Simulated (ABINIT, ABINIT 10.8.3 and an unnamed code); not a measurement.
# Do two plane-wave codes agree on CdTe (F-43m)?

Aim: repeat a many-body step on CdTe (F-43m) in a second program.

Calculated with ABINIT 10.8.3 and the unnamed code; PBE and many-body steps on it, plane waves.

### Step 1. Starting point

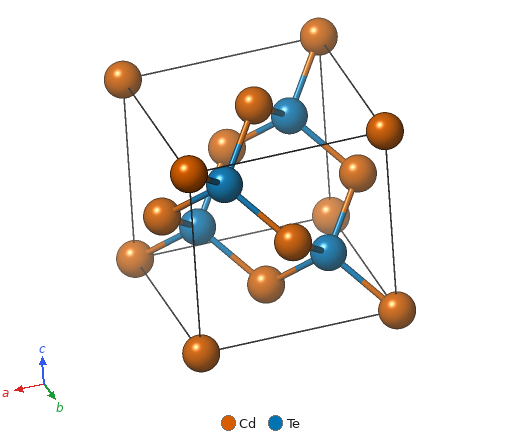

The cell as given, from a free direction (cadmium orange, tellurium blue). This picture shows the conventional cell, with its axes. Bonds to atoms that aren't drawn are left out. Some periodic images of atoms are drawn too.

The cell and positions come from the Crystallography Open Database and are kept as given unless a step says otherwise. Spin-orbit coupling is left out unless a step names it.

### Step 2. Empty states on the mesh, 4×4×4 mesh, 694 bands

This step: ABINIT 10.8.3; DFT, PBE, plane waves, norm-conserving pseudopotentials.

The sums over transitions need many empty states on a uniform mesh; this step solves for them.

Contents of run.abi:

```
acell 3*1.0 Angstrom
rprim 
  0.000000000000 3.240000000000 3.240000000000
  3.240000000000 0.000000000000 3.240000000000
  3.240000000000 3.240000000000 0.000000000000
ntypat 2
znucl 48 52
natom 2
typat 1 2
xred 
  0.000000000000 0.000000000000 0.000000000000
  0.250000000000 0.250000000000 0.250000000000
pp_dirpath "pseudos"
pseudos "Cd.upf, Te.upf"
ecut 47
ngkpt 4 4 4
nshiftk 1
shiftk 0 0 0
kptopt 1
chksymbreak 0
iscf -2
irdden 1
istwfk *1
nband 694
nbdbuf 62
tolwfr 1e-09
nstep 60
prtvol 0
indata_prefix "in"
outdata_prefix "out"
tmpdata_prefix "tmp"
```

Run with:

```
> OMP_NUM_THREADS=1 mpirun -n 8 abinit run.abi > log
```

Numbers of over 12 decimals in the logs are rounded to 6 here.

What it wrote:

```text
.Version 10.8.3 of ABINIT. v10.8.2 released Aug 2026.

 Symmetries : space group F-4 3 m (#216); Bravais cF (face-center cubic)
[... echo of the input left out ...]
== DATASET  1 ==================================================================
-   mpi_nproc: 8, omp_nthreads: 1 (-1 if OMP is not activated)

--- !DatasetInfo
iteration_state: {dtset: 1, }
dimensions: {natom: 2, nkpt: 8, mband: 694, nsppol: 1, nspinor: 1, nspden: 1, mpw: 7120, }
cutoff_energies: {ecut:  47.0, pawecutdg:  -1.0, }
[...]
9.56038    9.56819    9.56846    9.56898    9.57715    9.57767    9.57895    9.58499
   9.58732    9.60717    9.60827    9.61264    9.63958    9.64062    9.64321    9.64627
   9.65913    9.66479    9.66995    9.67269    9.68056    9.68889
 prteigrs : prtvol=0 or 1, do not print more k-points.

== END DATASET(S) ==============================================================
================================================================================

 -outvars: echo values of variables after computation  --------
            nband         694
             nkpt           8
          spgroup         216
 [... the other variables as echoed above ...]

 Calculation completed.
```

It took 21 min on 8 MPI ranks of AMD EPYC 7R43, shared host; peak memory 1.5 GiB.

This step gave:

- gap: 0.7704 eV
- k of the valence top: 0, 0, 0
- k of the conduction bottom: 0, 0, 0
- least direct gap: 0.7704 eV
- k points computed: 8
- lowest point of the top converged band, above the valence top: 238.0583 eV

On this mesh the gap is 0.770 eV.

The density comes from a self-consistent run that is not shown.

### Step 3. Screening, 4×4×4 mesh, 271 bands, screening to 212.2 eV

The RPA dielectric matrix is built and inverted for each q.

This step: RPA screening on PBE, plane waves, norm-conserving pseudopotentials.

Edit run.abi of step 2 so:

```diff
@@ -20,10 +20,11 @@
 chksymbreak 0
-iscf -2
-irdden 1
 istwfk *1
-nband 694
-nbdbuf 62
-tolwfr 1e-09
-nstep 60
-prtvol 0
+occopt 1
+irdwfk 1
+optdriver 3
+nband 271
+ecuteps 7.8
+inclvkb 2
+awtr 1
+symchi 1
 indata_prefix "in"
```

What it wrote:

```text
.Version 10.8.3 of ABINIT. v10.8.2 released Aug 2026.

 Symmetries : space group F-4 3 m (#216); Bravais cF (face-center cubic)
[... echo of the input left out ...]
== DATASET  1 ==================================================================
-   mpi_nproc: 8, omp_nthreads: 1 (-1 if OMP is not activated)

--- !DatasetInfo
iteration_state: {dtset: 1, }
dimensions: {natom: 2, nkpt: 8, mband: 271, nsppol: 1, nspinor: 1, nspden: 1, mpw: 7120, }
cutoff_energies: {ecut:  47.0, pawecutdg:  -1.0, }
electrons: {nelect:   4.40000000E+01, charge:   0.00000000E+00, occopt:   1.00000000E+00, tsmear:   1.00000000E-02, }

 SCREENING: Calculation of the susceptibility and dielectric matrices

 Based on a program developped by R.W. Godby, V. Olevano, G. Onida, and L. Reining.
 Incorporated in ABINIT by V. Olevano, G.-M. Rignanese, and M. Torrent.
.Using double precision arithmetic ; gwpc =  8

[... cell and pseudopotentials left out ...]
--------------------------------------------------------------------------------

 ==== K-mesh for the wavefunctions ====
 Number of points in the irreducible wedge :     8
[... list of points left out ...]
 Together with 24 symmetry operations and time-reversal symmetry
 yields    64 points in the full Brillouin Zone.

 ==== Q-mesh for the screening function ====
 Number of points in the irreducible wedge :     8
[... list of points left out ...]
 Together with 24 symmetry operations and time-reversal symmetry
 yields    64 points in the full Brillouin Zone.

 setmesh: FFT mesh size selected  =    40x   40x   40
          total number of points  =        64000

 vcoul_init : cutoff-mode = AUXILIARY_FUNCTION
 q-points for optical limit:   1
     1)      0.000010    0.000020    0.000030

- screening: taking advantage of time-reversal symmetry
- Maximum band index for partially occupied states nbvw = 22
- Remaining bands to be divided among processors   nbcw = 249
- Number of bands treated by each node ~31

 Number of electrons calculated from density =   44.0000; Expected =   44.0000
 average of density, n =  0.095850
 r_s =    1.3555
 omega_plasma =   29.8642 [eV]

 calculating chi0 at frequencies [eV] :
  1    0.000000E+00    0.000000E+00
  2    0.000000E+00    2.986422E+01

--------------------------------------------------------------------------------
  q-point number  1        q = ( 0.000000, 0.000000, 0.000000) [r.l.u.]
--------------------------------------------------------------------------------
[... chi0 elements left out ...]
 For q-point:  0.000010 0.000020 0.000030
  dielectric constant =  25.8078
  dielectric constant without local fields =  27.0572

  Average fulfillment of the sum rule on Im[epsilon] for q-point    1 :     75.61  [%]
[... wings left out ...]
  q-point number  2        q = ( 0.250000, 0.000000, 0.000000) [r.l.u.]
--------------------------------------------------------------------------------
[... chi0 elements left out ...]
  Average fulfillment of the sum rule on Im[epsilon] for q-point    2 :     82.59  [%]

 [... 6 further q-points ...]
```

The job ended after 13 min (8 MPI ranks; peak memory 4.9 GiB).

Numbers from this step:

```yaml
eps_infinity_with_local_fields_on_this_mesh_along_the_program_s_q_direction: 25.81
the_same_without_local_fields: 27.06
plasma_frequency: 29.86 eV
plane_waves_in_the_screening_matrix: 531
```

Local fields lower ε∞ by 5 %.

### Step 4. ABINIT, norm-conserving, Godby-Needs plasmon pole

The self-energy is evaluated for the states that the input lists, and the levels follow from it, in one-shot runs by the linearised quasiparticle equation.

This step: G0W0 on PBE, plane waves, norm-conserving pseudopotentials.

Edit run.abi of step 3 so:

```diff
@@ -23,8 +23,15 @@
 irdwfk 1
-optdriver 3
+optdriver 4
 nband 271
+gwcalctyp 0
+ecutsigx 47
+symsigma 1
+nkptgw 1
+kptgw 
+  0.0000000000 0.0000000000 0.0000000000
+bdgw 
+  20 26
 ecuteps 7.8
-inclvkb 2
-awtr 1
-symchi 1
+irdscr 1
+ppmodel 1
 indata_prefix "in"
```

What it wrote:

```text
.Version 10.8.3 of ABINIT. v10.8.2 released Aug 2026.

 Symmetries : space group F-4 3 m (#216); Bravais cF (face-center cubic)
[... echo of the input left out ...]
== DATASET  1 ==================================================================
-   mpi_nproc: 8, omp_nthreads: 1 (-1 if OMP is not activated)

--- !DatasetInfo
iteration_state: {dtset: 1, }
dimensions: {natom: 2, nkpt: 8, mband: 271, nsppol: 1, nspinor: 1, nspden: 1, mpw: 7120, }
cutoff_energies: {ecut:  47.0, pawecutdg:  -1.0, }
electrons: {nelect:   4.40000000E+01, charge:   0.00000000E+00, occopt:   1.00000000E+00, tsmear:   1.00000000E-02, }

 SIGMA: Calculation of the GW corrections

 Based on a program developped by R.W. Godby, V. Olevano, G. Onida, and L. Reining.
 Incorporated in ABINIT by V. Olevano, G.-M. Rignanese, and M. Torrent.
.Using double precision arithmetic ; gwpc =  8

[... cell and pseudopotentials left out ...]
--------------------------------------------------------------------------------

 ==== K-mesh for the wavefunctions ====
 Number of points in the irreducible wedge :     8
[... list of points left out ...]
 Together with 24 symmetry operations and time-reversal symmetry
 yields    64 points in the full Brillouin Zone.

 ==== Q-mesh for screening function ====
 Number of points in the irreducible wedge :     8
[... list of points left out ...]
 Together with 24 symmetry operations and time-reversal symmetry
 yields    64 points in the full Brillouin Zone.

 vcoul_init : cutoff-mode = AUXILIARY_FUNCTION
 q-points for optical limit:   1
     1)      0.000010    0.000020    0.000030
 setmesh: FFT mesh size selected  =    54x   54x   54
          total number of points  =       157464

 Number of electrons calculated from density =   44.0000; Expected =   44.0000
 average of density, n =  0.095850
 r_s =    1.3555
 omega_plasma =   29.8642 [eV]

 === KS Band Gaps ===
  >>>> For spin  1
   Minimum direct gap =   0.7703 [eV], located at k-point      :   0.0000  0.0000  0.0000
   Fundamental gap    =   0.7703 [eV], Top of valence bands at :   0.0000  0.0000  0.0000
                                       Bottom of conduction at :   0.0000  0.0000  0.0000
 SIGMA fundamental parameters:
 PLASMON POLE MODEL  1
 number of plane-waves for SigmaX                 7119
 number of plane-waves for SigmaC and W            531
 number of plane-waves for wavefunctions          7119
 number of bands                                   271
 number of independent spin polarizations            1
 number of spinorial components                      1
 number of k-points in IBZ                           8
 number of q-points in IBZ                           8
 number of symmetry operations                      24
 number of k-points in BZ                           64
 number of q-points in BZ                           64
 number of frequencies for dSigma/dE                 9
 frequency step for dSigma/dE [eV]                0.25
 number of omega for Sigma on real axis              0
 max omega for Sigma on real axis  [eV]           0.00
 zcut for avoiding poles [eV]                     0.10

 EPSILON^-1 parameters (SCR file):
 dimension of the eps^-1 matrix on file            531
 dimension of the eps^-1 matrix used               531
 number of plane-waves for wavefunctions          7119
 number of bands                                   271
 number of q-points in IBZ                           8
 number of frequencies                               2
 number of real frequencies                          1
 number of imag frequencies                          1

 matrix elements of self-energy operator (all in [eV])

 Perturbative Calculation

--- !SelfEnergy_ee
iteration_state: {dtset: 1, }
kpoint     : [   0.000,    0.000,    0.000, ]
spin       : 1
KS_gap     :    0.770
QP_gap     :    1.548
Delta_QP_KS:    0.777
data: !SigmaeeData |
     Band     E0 <VxcDFT>   SigX SigC(E0)      Z dSigC/dE  Sig(E)    E-E0       E
       20   5.394 -14.421 -16.441   1.149   0.798  -0.253 -15.116  -0.695   4.699
       21   5.394 -14.421 -16.441   1.149   0.798  -0.253 -15.116  -0.695   4.699
       22   5.394 -14.421 -16.441   1.149   0.798  -0.253 -15.116  -0.695   4.699
       23   6.164 -11.984  -8.100  -3.782   0.811  -0.234 -11.901   0.082   6.246
       24  10.016 -10.133  -5.910  -4.186   0.803  -0.245 -10.103   0.030  10.046
       25  10.016 -10.133  -5.910  -4.186   0.803  -0.245 -10.103   0.030  10.046
       26  10.016 -10.133  -5.910  -4.186   0.803  -0.245 -10.103   0.030  10.046

== END DATASET(S) ==============================================================
================================================================================

 -outvars: echo values of variables after computation  --------
           etotal      0.0000000000E+00
            nband         271
             nkpt           8
          spgroup         216
 [... the other variables as echoed above ...]

 Calculation completed.
```

It took 53 s on 8 MPI ranks; peak memory 4.5 GiB; 7 min of CPU time.

Numbers from this step:

| Quantity | Value |
| --- | --- |
| G0W0 gap on the points computed | 1.547 eV |
| starting gap on the mesh | 0.7704 eV |
| k of the valence top | 0, 0, 0 |
| k of the conduction bottom | 0, 0, 0 |
| Z at the valence top | 0.798 |
| Z at the conduction bottom | 0.811 |
| least direct G0W0 gap on the computed points | 1.547 eV |

The gap on the mesh goes from 0.77 eV to 1.55 eV, a correction of +0.78 eV.

[end of part 1 of 2]

[Paths, hosts, dates, memory and timing lines, banners, echoed tables and standing remarks are left out of the program output.]

[Logs are printed without paths, hosts, clocks, repeated set-up lines and the standing remarks that a program may print on its own settings, such as how far it seeks lower states.]

[Runs of the session that timed out or met a known fault of the program may be left out.]

[Hosts, paths, dates, database ids (printed as entryN), source tags and the programs' standing remarks are cut or masked in the printed files.]

[G0W0 gaps are taken among the corrected bands and points alone; a level outside them can change the order at an edge.]

[Where the unnamed code stands beside ABINIT at settings called matched, ABINIT's density can come from a denser mesh and the files from another edition; pairs whose starting gaps differed by over 0.03 eV were left out, so agreement reads better than it is.]
